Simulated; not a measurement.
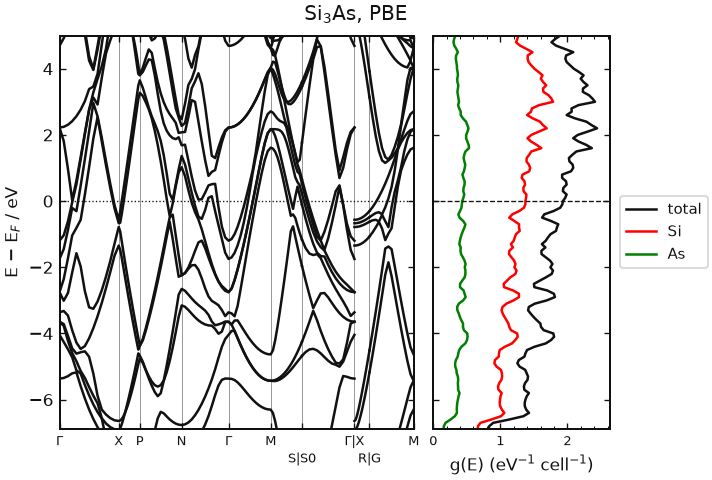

Band structure and density of states of Si₃As, space group I4/mmm, 4 atoms in the cell. DFT PBE, scalar-relativistic, plane waves, PAW, no spin polarisation, 16×16×16 k mesh, Gaussian smearing of 0.1 eV. Energies are counted from the Fermi level. The partial curves are projected on Löwdin-orthogonalised atomic shells.

A metal: bands cross the Fermi level along this path. Bands cross the Fermi level on Γ–X, X–P, P–N, N–Γ, Γ–M, M–S, S0–Γ and G–M, and not on X–R. At N the nearest levels lie 2.24 eV below and 1.02 eV above the Fermi level. The density of states at the Fermi level is about 1.9 per eV and cell (mean within 0.25 eV), or 0.49 per atom.

The structure is an invented one, so it need not be a known or stable phase.

The PBE single point behind this (4 atoms in its input) took 45 s of wall time on one thread of AMD EPYC 9R45 (Zen 5), with a peak memory of 0.93 GiB. The host was shared, and the program was a development build.
